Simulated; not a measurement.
# Migration path: V_F in CsCaF₃

An F vacancy in CsCaF₃ (Pm3̄m), in a supercell of 60 atoms. A path for an F atom between two relaxed sites was found by the nudged elastic band method with five images, the highest of which climbs to the saddle (PBEsol). Points are images; the line only guides the eye.

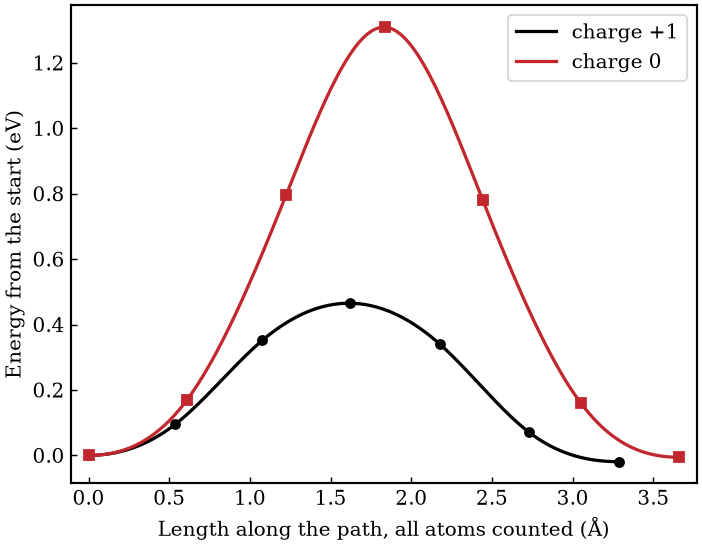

The hop is easiest in charge state +1 and hardest in 0. The barrier in charge state +1 is 0.47 eV, the same both ways to within 0.02 eV. At the highest image the moving F atom is 2.12 Å from its nearest neighbour, a Ca atom, against 2.22 Å at the start. The barrier in charge state 0 is 1.31 eV, the same both ways to within 0.01 eV. With an assumed attempt frequency of 10¹³ per second, that means about 2.0 × 10⁸ hops per second at 500 K in charge state +1. No image-charge correction is applied; it largely cancels along a path at fixed charge.

Values given without a source come from calculations.

Run times and hardware (nudged elastic band, Cs12Ca12F35, 59 atoms, k-mesh 1×1×1, cutoff 420 eV), all on 1 × NVIDIA GB200 (shared by up to 2 runs) with 32 threads of Arm Neoverse V2, shared host:

| level | charge | wall time |
| --- | --- | --- |
| PBEsol | +1 | 12 s |
| PBEsol, spin-polarised | 0 | 22 s |
